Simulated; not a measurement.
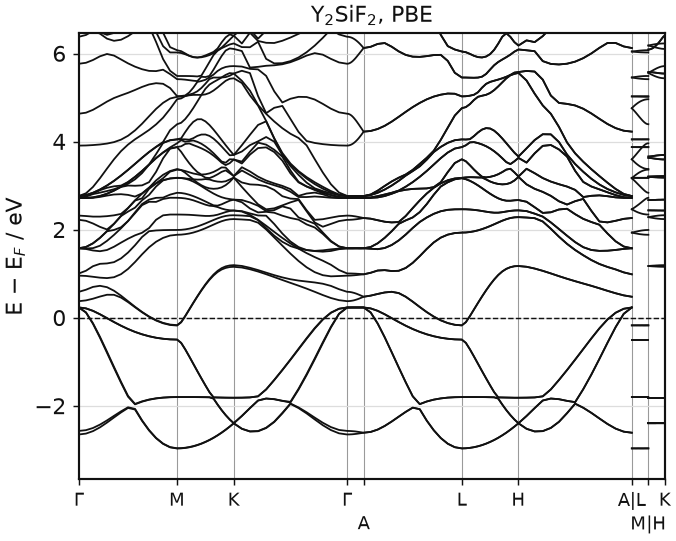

Band structure. Energies are counted from the Fermi level.

### What lattice type does the k path imply?

A hexagonal (primitive) lattice: the path Γ–M–K–Γ–A–L–H–A|L–M|H–K runs through the special points of its Brillouin zone.

Calculation on Y₂SiF₂, space group P6_3/mmc, 10 atoms in the cell.

DFT PBE, scalar-relativistic, plane waves, PAW, no spin polarisation, 12×12×2 k mesh, 420 eV cutoff.

### Is there a gap at the Fermi level?

A metal: 6 bands cross the Fermi level along this path.

### On which lines of the path do bands cross the Fermi level?

Bands cross the Fermi level on Γ–M, M–K, K–Γ, A–L, L–H and H–A, and not on Γ–A, L–M and H–K.

### Which levels at H lie nearest to the Fermi level?

At H the nearest levels lie 1.81 eV below and 1.18 eV above the Fermi level.

The structure is an invented one, so it need not be a known or stable phase.

Run time: the PBE single point behind this (10 atoms in its input) needed 5.5 min (wall time) on one thread of Arm Neoverse N1, with a peak memory of 1.3 GiB. The host was shared with other jobs. The program was a development build.
